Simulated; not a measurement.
## BaLiF3 (Pm-3m): Li_i (6-fold void), q = +1

How does the lattice of BaLiF3 (Pm-3m) respond to Li_i (6-fold void) at charge +1, and which states lie at the filling edge? The model is a cell of 80 host atoms with 1 Li put in.

Calculated with an electronic-structure code; plane-wave PAW DFT, PBEsol; relaxation and single points of a defect supercell at fixed charge in a uniform background.

**1. Set-up**

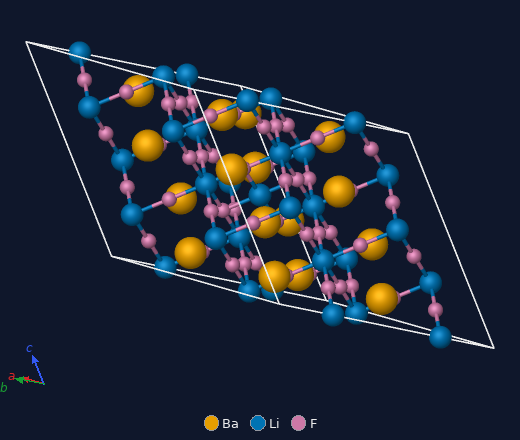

The starting structure, seen from a free direction (barium orange, lithium blue, fluorine pink). Some periodic images of atoms are drawn too.

The cell holds 81 atoms: 16 Ba, 17 Li and 48 F. Cell: a = 11.197 Å, b = 11.197 Å, c = 11.197 Å, α = 60.0°, β = 60.0°, γ = 60.0°. It derives from BaLiF3 (space group Pm-3m). Nearest the centre at fractional (0.625, 0.375, 0.625): Li81 at 0.00 Å, F55 at 1.98 Å, F76 at 1.98 Å, F58 at 1.98 Å, Ba71 at 1.98 Å, F77 at 1.98 Å, Ba52 at 1.98 Å, Li14 at 2.80 Å. The cell carries charge +1.

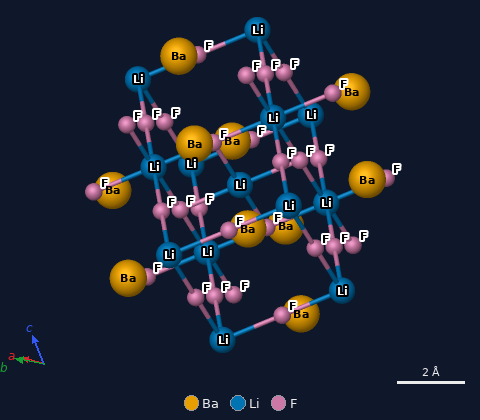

The atoms within 5 Å of the centre.

Structure file:

```xyz
81
Lattice="0.0000 7.9172 7.9172 7.9172 0.0000 7.9172 7.9172 7.9172 0.0000" Properties=species:S:1:pos:R:3 pbc="T T T"
Ba    0.0000    0.0000    0.0000
Ba    3.9586    3.9586    3.9586
Li    1.9793    1.9793    1.9793
Li    5.9379    5.9379    5.9379
F     3.9586    1.9793    1.9793
F     0.0000    1.9793    1.9793
F     1.9793    1.9793    0.0000
F     1.9793    1.9793    3.9586
F     1.9793    0.0000    1.9793
F     1.9793    3.9586    1.9793
Ba    3.9586    3.9586    0.0000
Ba    7.9172    7.9172    3.9586
Li    5.9379    5.9379    1.9793
Li    9.8965    9.8965    5.9379
F     7.9172    5.9379    1.9793
F     3.9586    5.9379    1.9793
F     5.9379    5.9379    0.0000
F     5.9379    5.9379    3.9586
F     5.9379    3.9586    1.9793
F     5.9379    7.9172    1.9793
Ba    3.9586    0.0000    3.9586
Ba    7.9172    3.9586    7.9172
Li    5.9379    1.9793    5.9379
Li    9.8965    5.9379    9.8965
F     7.9172    1.9793    5.9379
F     3.9586    1.9793    5.9379
F     5.9379    1.9793    3.9586
F     5.9379    1.9793    7.9172
F     5.9379    0.0000    5.9379
F     5.9379    3.9586    5.9379
Ba    7.9172    3.9586    3.9586
Ba   11.8758    7.9172    7.9172
Li    9.8965    5.9379    5.9379
Li   13.8551    9.8965    9.8965
F    11.8758    5.9379    5.9379
F     7.9172    5.9379    5.9379
F     9.8965    5.9379    3.9586
F     9.8965    5.9379    7.9172
F     9.8965    3.9586    5.9379
F     9.8965    7.9172    5.9379
Ba    0.0000    3.9586    3.9586
Ba    3.9586    7.9172    7.9172
Li    1.9793    5.9379    5.9379
Li    5.9379    9.8965    9.8965
F     3.9586    5.9379    5.9379
F     0.0000    5.9379    5.9379
F     1.9793    5.9379    3.9586
F     1.9793    5.9379    7.9172
F     1.9793    3.9586    5.9379
F     1.9793    7.9172    5.9379
Ba    3.9586    7.9172    3.9586
Ba    7.9172   11.8758    7.9172
Li    5.9379    9.8965    5.9379
Li    9.8965   13.8551    9.8965
F     7.9172    9.8965    5.9379
F     3.9586    9.8965    5.9379
F     5.9379    9.8965    3.9586
F     5.9379    9.8965    7.9172
F     5.9379    7.9172    5.9379
F     5.9379   11.8758    5.9379
Ba    3.9586    3.9586    7.9172
Ba    7.9172    7.9172   11.8758
Li    5.9379    5.9379    9.8965
Li    9.8965    9.8965   13.8551
F     7.9172    5.9379    9.8965
F     3.9586    5.9379    9.8965
F     5.9379    5.9379    7.9172
F     5.9379    5.9379   11.8758
F     5.9379    3.9586    9.8965
F     5.9379    7.9172    9.8965
Ba    7.9172    7.9172    7.9172
Ba   11.8758   11.8758   11.8758
Li    9.8965    9.8965    9.8965
Li   13.8551   13.8551   13.8551
F    11.8758    9.8965    9.8965
F     7.9172    9.8965    9.8965
F     9.8965    9.8965    7.9172
F     9.8965    9.8965   11.8758
F     9.8965    7.9172    9.8965
F     9.8965   11.8758    9.8965
Li    7.9172    9.8965    7.9172
```

Known beforehand: the electronic dielectric constant, 2.69, and the static one, 15.66, from a response run on this crystal (DFPT, PBEsol) at that run's own cell.

The cell's shortest repeat is 11.2 Å.

**2. Geometry, PBEsol**

Each atom starts 0.05 Å or so off its site in a random direction: a symmetric start keeps its symmetry, and would miss off-centre moves and Jahn–Teller distortions. Forces are taken at one point at (¼, ¼, ¼). The cell holds 1 electron fewer than the neutral one, with a uniform background that keeps it neutral on the whole.

qp1.relax/input.yaml reads:

```yaml
crystal:
  lattice:
    - [0.0, 3.95861044, 3.95861044]
    - [3.95861044, 0.0, 3.95861044]
    - [3.95861044, 3.95861044, 0.0]
  atoms:
    - { symbol: Ba, position: [0.0, 0.0, 0.0] }
    - { symbol: Ba, position: [0.5, 0.5, 0.5] }
    - { symbol: Li, position: [0.25, 0.25, 0.25] }
    - { symbol: Li, position: [0.75, 0.75, 0.75] }
    - { symbol: F, position: [0.0, 0.5, 0.5] }
    - { symbol: F, position: [0.5, 0.0, 0.0] }
    - { symbol: F, position: [0.0, 0.0, 0.5] }
    - { symbol: F, position: [0.5, 0.5, 0.0] }
    - { symbol: F, position: [0.0, 0.5, 0.0] }
    - { symbol: F, position: [0.5, 0.0, 0.5] }
  supercell: [2, 2, 2]
  defects: [{ interstitial: { symbol: Li, position: [0.625, 0.375, 0.625] } }]
total_charge: 1
basis:
  ecutwfc: 420
  xc_grid: 2
hamiltonian:
  xc: pbesol
kpoints:
  mp_grid: { grid: [1, 1, 1], shift: [0.25, 0.25, 0.25] }
scf:
  occupations: { method: fixed }
  max_iter: 100
output:
  forces: true
  charged_corrections: { epsilon: 2.69, static_epsilon: 15.66 }
relax:
  f_tol: 0.02
  max_steps: 80
  random_displacement: { amplitude: 0.05, seed: 6849 }
checkpoint:
  write: "../qp1.relax.run"
  compress: false
  write_wavefunctions: true
  write_every: 100000
```

Command:

```
$ dft run input.yaml --threads 4 --pin off --max-ram 7536MiB --backend cpu --events-out ev --progress --plain --runs-dir out
```

Numbers of over 12 decimals in the logs are rounded to 6 here.

The log of the run:

```text
[... repeated set-up lines and file paths are left out, and long positions are rounded to six places ...]
Engine: dft, x86_64-unknown-linux-gnu
Pseudopotentials: kind: paw
Pseudopotential: Ba, paw, valence charge 10, recommended cutoff 420 eV (normal), Ba.paw
Pseudopotential: Li, paw, valence charge 3, recommended cutoff 420 eV (normal), Li.paw
Pseudopotential: F, paw, valence charge 7, recommended cutoff 420 eV (normal), F.paw
Functional definition: PBEsol
  exchange = pbesol_x
  correlation = pbesol_c
Crystal: 81 atoms, lattice volume = 992.541 Å³
Basis set: ecut = 420 eV, 19579 PW (Γ), exchange–correlation on 150×150×150 points (8 copies of the dense FFT grid, shifted against one another)
Bands: 354, of which v1, the nominal top of the filled ones, is band 273 counted from 1 (272 counted from 0)
Symmetry: 1 space group operations
k-points: 1
Non-local potential: Ba, projectors of the file, l = 0: 3, l = 1: 2, l = 2: 2, l = 3: 2
Non-local potential: Li, projectors of the file, l = 0: 3, l = 1: 2, l = 2: 1
Non-local potential: F, projectors of the file, l = 0: 2, l = 1: 2, l = 2: 1
PAW form: soft (Blöchl's): semilocal exchange-correlation on the pseudo side does not see the compensation charge
PAW frozen core: Ba, regenerated for the run's functional, and the local potential with it (the file was generated under x = pbe(κ = 0.804, μ = 0.219515), c = pbe(β = 0.066725))
PAW frozen core: F, regenerated for the run's functional, and the local potential with it (the file was generated under x = pbe(κ = 0.804, μ = 0.219515), c = pbe(β = 0.066725))
PAW one-centre angular grid: Ba, 194 points (default); XC on 64 Gauss nodes
PAW one-centre angular grid: Li, 110 points (default); XC on 64 Gauss nodes
PAW one-centre angular grid: F, 110 points (default); XC on 64 Gauss nodes
Initial density: superposition of atomic densities (neutral atoms scaled as one to the charged cell's electrons: chi_scale 0, normalization atom), corrected by the library's trained network
Initial wavefunctions: pseudopotential atomic-orbital guess
Functional: x = pbesol(κ = 0.804, μ = 0.123457), c = pbesol(β = 0.046)
SCF iter   1: F=—  HF=-135826.131878 eV  |F-HF|=—  |Δ(HF+E_count)|=         —  Δρ=1.00e-2  dr2=8.07e-1  ethr=1.77e-3  ⟨swp⟩=6.0  Hψ=1162  notcnv=0  defer=79
preconditioner: auto → Resta (q_TF=auto, 2.470 Å⁻¹)  ε∞=3.3  [insulator: Δε(μ)=6.494 eV  Ē_g=17.422 eV  n_scr=258 (ndim 8)  ℏωp=26.7 eV  f_vac=0.000  ε∞_Penn≈3.3]
SCF iter   2: F=—  HF=-135825.913077 eV  |F-HF|=—  |Δ(HF+E_count)|=   2.19e-1  Δρ=2.66e-3  dr2=9.37e-2  ethr=1.48e-4  ⟨swp⟩=4.0  Hψ=604  notcnv=0  defer=79
SCF iter   3: F=—  HF=-135825.894401 eV  |F-HF|=—  |Δ(HF+E_count)|=   1.87e-2  Δρ=1.27e-3  dr2=3.09e-2  ethr=1.72e-5  ⟨swp⟩=4.0  Hψ=557  notcnv=0  defer=79
SCF iter   4: F=—  HF=-135825.887346 eV  |F-HF|=—  |Δ(HF+E_count)|=   7.06e-3  Δρ=3.76e-4  dr2=1.18e-3  ethr=5.65e-6  ⟨swp⟩=5.0  Hψ=541  notcnv=0  defer=79
SCF iter   5: F=—  HF=-135825.888528 eV  |F-HF|=—  |Δ(HF+E_count)|=   1.18e-3  Δρ=2.96e-4  dr2=5.01e-4  ethr=2.16e-7  ⟨swp⟩=2.0  Hψ=629  notcnv=0  defer=79
SCF iter   6: F=—  HF=-135825.888403 eV  |F-HF|=—  |Δ(HF+E_count)|=   1.25e-4  Δρ=4.43e-5  dr2=1.37e-5  ethr=9.17e-8  ⟨swp⟩=2.0  Hψ=518  notcnv=0  defer=79
SCF iter   7: F=-135825.888409 eV  HF=-135825.888409 eV  |F-HF|=1.12e-7  |Δ(HF+E_count)|=   5.81e-6  Δρ=9.05e-6  dr2=5.48e-7  ethr=1.83e-9  ⟨swp⟩=4.0  Hψ=923  notcnv=0
SCF 1 converged in 7 iterations: F = -135825.888409 eV  dr2 = 5.48e-7
  greatest PAW one-centre occupation: 1.001 electrons in one spin orbital (limit 2), on the Li atom at site 80 (counted from 0), in its partial waves of l = 0
relax step   1: F+E_penalty+E_count = -135825.88840891 eV  Δ(F+E_penalty+E_count) = +0.000e0 eV  max|allowed force component| = 9.535e0 eV/Å  Δτ_max = 0.0000 Å  (7 SCF iters, dr2 threshold 1.00e-5 eV, accepted)
[... the SCF cycles and remarks between the steps are left out from here to the last step ...]
relax step   2: F+E_penalty+E_count = -135828.47679538 eV  Δ(F+E_penalty+E_count) = -2.588e0 eV  max|allowed force component| = 4.272e0 eV/Å  Δτ_max = 0.1949 Å  (6 SCF iters, dr2 threshold 1.00e-4 eV, accepted)
relax step   3: F+E_penalty+E_count = -135829.54104004 eV  Δ(F+E_penalty+E_count) = -1.064e0 eV  max|allowed force component| = 1.147e0 eV/Å  Δτ_max = 0.1948 Å  (6 SCF iters, dr2 threshold 1.00e-4 eV, accepted)
relax step   4: F+E_penalty+E_count = -135829.92651660 eV  Δ(F+E_penalty+E_count) = -3.855e-1 eV  max|allowed force component| = 7.573e-2 eV/Å  Δτ_max = 0.1483 Å  (5 SCF iters, dr2 threshold 9.48e-5 eV, accepted)
relax step   5: F+E_penalty+E_count = -135829.93278488 eV  Δ(F+E_penalty+E_count) = -6.268e-3 eV  max|allowed force component| = 3.479e-2 eV/Å  Δτ_max = 0.0205 Å  (7 SCF iters, accepted)
SCF iter   1: F=—  HF=-135829.932644 eV  |F-HF|=—  |Δ(HF+E_count)|=         —  Δρ=2.52e-4  dr2=5.14e-4  ethr=5.86e-7  ⟨swp⟩=5.0  Hψ=700  notcnv=0  defer=79
SCF iter   2: F=—  HF=-135829.932513 eV  |F-HF|=—  |Δ(HF+E_count)|=   1.31e-4  Δρ=1.26e-4  dr2=1.20e-4  ethr=9.41e-8  ⟨swp⟩=2.0  Hψ=365  notcnv=0  defer=79
SCF iter   3: F=—  HF=-135829.932493 eV  |F-HF|=—  |Δ(HF+E_count)|=   1.97e-5  Δρ=2.79e-5  dr2=5.62e-6  ethr=2.19e-8  ⟨swp⟩=3.0  Hψ=451  notcnv=0  defer=77
SCF iter   4: F=—  HF=-135829.933311 eV  |F-HF|=—  |Δ(HF+E_count)|=   8.18e-4  Δρ=1.30e-5  dr2=1.19e-6  ethr=1.03e-9  ⟨swp⟩=2.0  Hψ=550  notcnv=0  defer=77
SCF iter   5: F=—  HF=-135829.933311 eV  |F-HF|=—  |Δ(HF+E_count)|=   1.44e-7  Δρ=4.07e-6  dr2=1.31e-7  ethr=2.18e-10  ⟨swp⟩=2.0  Hψ=421  notcnv=0  defer=77
SCF iter   6: F=-135829.933311 eV  HF=-135829.933311 eV  |F-HF|=1.40e-8  |Δ(HF+E_count)|=   3.81e-9  Δρ=1.84e-6  dr2=2.08e-8  ethr=1.83e-11  ⟨swp⟩=4.0  Hψ=933  notcnv=0
SCF 6 converged in 6 iterations: F = -135829.933311 eV  dr2 = 2.08e-8
relax step   6: F+E_penalty+E_count = -135829.93331078 eV  Δ(F+E_penalty+E_count) = -5.259e-4 eV  max|allowed force component| = 4.990e-3 eV/Å  Δτ_max = 0.0036 Å  (6 SCF iters, accepted)
NSCF: frozen V_eff on 1 k-points
the band table was solved once a step of the walk had ended and its energy, with any forces and stress, was formed, with the checks that follow a solve (1605 applications of the Hamiltonian). They found nothing against the state; [...]
SCF converged after 6 iterations
Free energy (F): -135829.933311 eV
Harris-Foulkes:  -135829.933311 eV  (|F-HF|=1.40e-8)
Internal energy: -135829.933311 eV  (E = F + TS)
E sigma→0 (E₀):  -135829.933311 eV
Fermi energy:    5.103848 eV
--- Per-component energies (eV) ---
  E_band       = -2312.087142
  E_kinetic    = 13035.053025
  E_local      = -30264.698270  (includes V_loc(G=0)·N_el)
  E_nonlocal   = 3910.496672
  E_hartree    = 11147.743242
  E_xc         = -6675.805839
  E_vxc        = -7339.583020  (∫ρ·V_xc dr)
  E_paw        = -91875.357950  (= ΣΔE_a)
  E_vpaw       = -3948.954322  (= ΣTr[D̂ρ^β])
  E_aug_tail   = 0.098533  (compensation charges beyond the density's cutoff)
  E_ewald      = -35111.922900
  E_core_change = 4.460177  (= ΣΔE_core)
  E_smearing   = -0.000000  (= −TS)
  E_closure    = 0.000000  (closes the sum)
  E_deformation_potential = 18.479546  (in the stress; not in F)
  Σ components = -135829.933311   (vs F -135829.933311, Δ=0.00e0)
--- Forces (eV/Å), atoms counted from 1 ---
  atom   1  Ba    -0.00008769     0.00100951    -0.00036709
  atom   2  Ba     0.00030595    -0.00030416     0.00047455
  [... 11 atoms left out ...]
  atom  14  Li     0.00049227    -0.00036296     0.00070785
  [... 29 atoms left out ...]
  atom  44  Li     0.00049410    -0.00047558     0.00047122
  [... 7 atoms left out ...]
  atom  52  Ba    -0.00012236     0.00498999    -0.00025344
  [... 2 atoms left out ...]
  atom  55  F     -0.00045797    -0.00032407    -0.00053537
  [... 2 atoms left out ...]
  atom  58  F     -0.00052656    -0.00044554    -0.00026628
  [... 12 atoms left out ...]
  atom  71  Ba     0.00063195    -0.00297268     0.00062345
  [... 1 atom left out ...]
  atom  73  Li    -0.00005681    -0.00026021    -0.00061495
  [... 2 atoms left out ...]
  atom  76  F     -0.00046323    -0.00006992     0.00028119
  atom  77  F      0.00044083     0.00054837     0.00001535
  [... 3 atoms left out ...]
  atom  81  Li    -0.00024197     0.00029226     0.00014866
  max |Σ_I F_I| component: 3.47e-5 eV/Å
--- Charged-cell corrections in eV (Makov–Payne, q = +1.000 e, ε = 15.660) ---
  F (periodic)     = -135829.933311  (uncorrected; the corrections below are reported, never added to it)
  E_corr1          = +0.133123  (monopole, q²α_M/2εL)
  F Makov-Payne    = -135829.800188  (F + E_corr1; no measured alignment; for a localised charge, not one spread in a band: unchecked)
  no potential alignment in this run, which stands beside a crystal: run the host's input off dft write-host-input, and read the two finished runs by dft place-levels (neither reads a slab, a wire or a sheet, whose cell leaves a vacuum)
--- Band table (eV) ---
  k-point 0: bands = ["-36.7213", "-34.9017", "-34.9008", "-34.9002", [... 346 left out ...] "16.2368", "16.5434", "16.5666", "16.5695"]
--- Relaxed structure (6 steps of the walk, 6 accepted, 0 SCFs on fresh bases) ---
  F+E_penalty+E_count = -135829.93331078 eV   max|allowed force component| = 4.990e-3 eV/Å
  atoms:
    - { symbol: Ba, position: [0.008008, -0.008331, 0.008375] }
    - { symbol: Ba, position: [0.249477, 0.250231, 0.249947] }
    [... 11 atoms left out ...]
    - { symbol: Li, position: [0.377367, 0.374857, 0.872759] }
    [... 29 atoms left out ...]
    - { symbol: Li, position: [0.872292, 0.374854, 0.377838] }
    [... 7 atoms left out ...]
    - { symbol: Ba, position: [0.781114, 0.218633, 0.781510] }
    [... 2 atoms left out ...]
    - { symbol: F, position: [0.508063, 0.257171, 0.742969] }
    [... 2 atoms left out ...]
    - { symbol: F, position: [0.742597, 0.257083, 0.508659] }
    [... 12 atoms left out ...]
    - { symbol: Ba, position: [0.468573, 0.531082, 0.469007] }
    [... 1 atom left out ...]
    - { symbol: Li, position: [0.624695, 0.622514, 0.625129] }
    [... 2 atoms left out ...]
    - { symbol: F, position: [0.741590, 0.492626, 0.507603] }
    - { symbol: F, position: [0.506995, 0.492763, 0.741917] }
    [... 3 atoms left out ...]
    - { symbol: Li, position: [0.624791, 0.374941, 0.625307] }
```

Wall time 43 s (4 threads of Intel Xeon 6975P-C (Granite Rapids), shared host); peak memory 2.3 GiB; 2.6 min of CPU time.

Step by step:

| step | energy less that of the first step (eV) | largest force component (eV/Å) |
| --- | --- | --- |
| 1 | 0.0000 | 9.5347 |
| 2 | -2.5884 | 4.2718 |
| 3 | -3.6526 | 1.1468 |
| 4 | -4.0381 | 0.0757 |
| 5 | -4.0444 | 0.0348 |
| 6 | -4.0449 | 0.0050 |

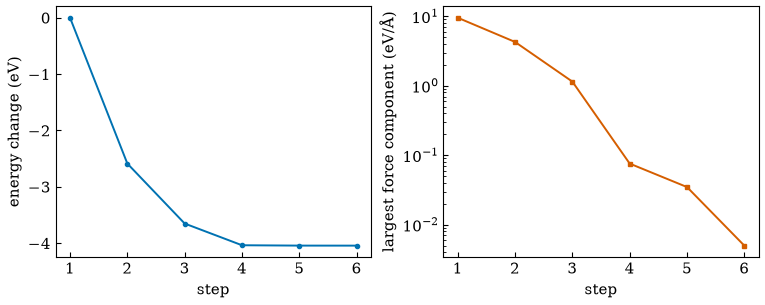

Energy and largest force along the relaxation.

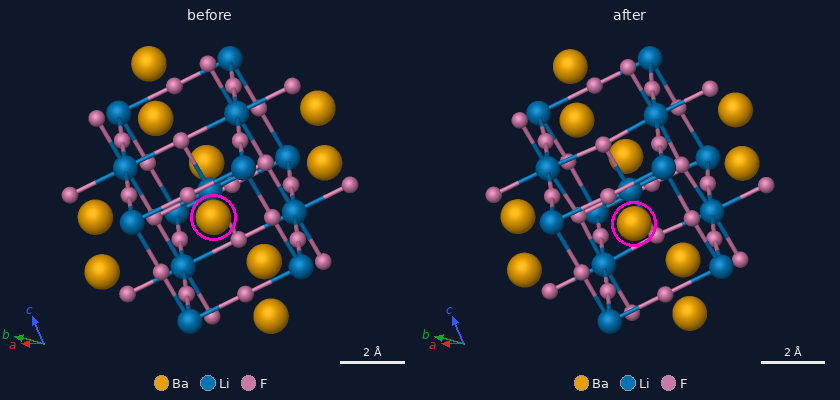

Before and after: the atoms that start within 5 Å of the centre. Ba71, which moves most, is ringed if it is among them.

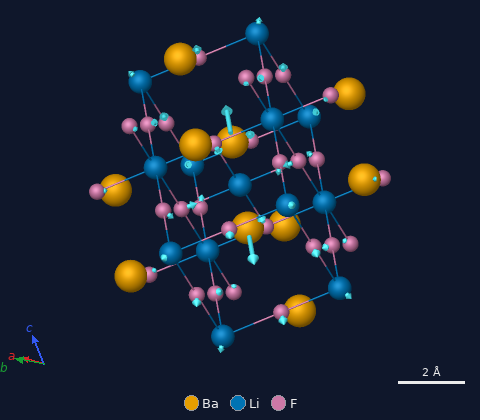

Displacements in the relaxation from the typed sites near the centre, exaggerated, the mean shift taken out; the longest in the cell stands for 0.50 Å.

The atoms that moved most (Å, from the sites as typed, ahead of the random displacement, the mean shift of all atoms taken out):

| atom | dx | dy | dz | length |
| --- | --- | --- | --- | --- |
| Ba71 | -0.001 | -0.495 | 0.000 | 0.495 |
| Ba52 | 0.000 | 0.495 | 0.000 | 0.495 |
| F48 | 0.014 | 0.128 | 0.000 | 0.129 |
| F67 | -0.014 | -0.128 | 0.000 | 0.129 |
| Ba22 | 0.001 | -0.129 | 0.000 | 0.129 |
| Ba1 | -0.001 | 0.129 | 0.000 | 0.129 |
| F15 | -0.001 | 0.127 | 0.014 | 0.128 |
| F36 | 0.001 | -0.127 | -0.014 | 0.128 |

The largest force component ends at 0.0050 eV/Å, within the tolerance of 0.02 eV/Å. The energy fell by 4.04 eV, counted from the randomly displaced start.

Neighbours of Li81 at the end:

| atom | distance (Å) |
| --- | --- |
| F77 | 1.856 |
| F76 | 1.856 |
| F55 | 1.857 |
| F58 | 1.857 |
| Ba71 | 2.474 |
| Ba52 | 2.474 |
| Li73 | 2.770 |
| Li14 | 2.770 |
| Li44 | 2.771 |
| Li53 | 2.771 |

[end of part 1 of 2]

[Logs are printed without paths, hosts, clocks, repeated set-up lines and the standing remarks that a program may print on its own settings, such as how far it seeks lower states.]

[Hosts, paths, dates, database ids (printed as entryN), source tags and the programs' standing remarks are cut or masked in the printed files.]

[A defect's name tells the site on which it was built; relaxed atoms can leave that site.]

[For some hosts the program warned that the k-mesh of the response run may be too coarse for force constants and the static dielectric constant; such warnings are not shown here.]
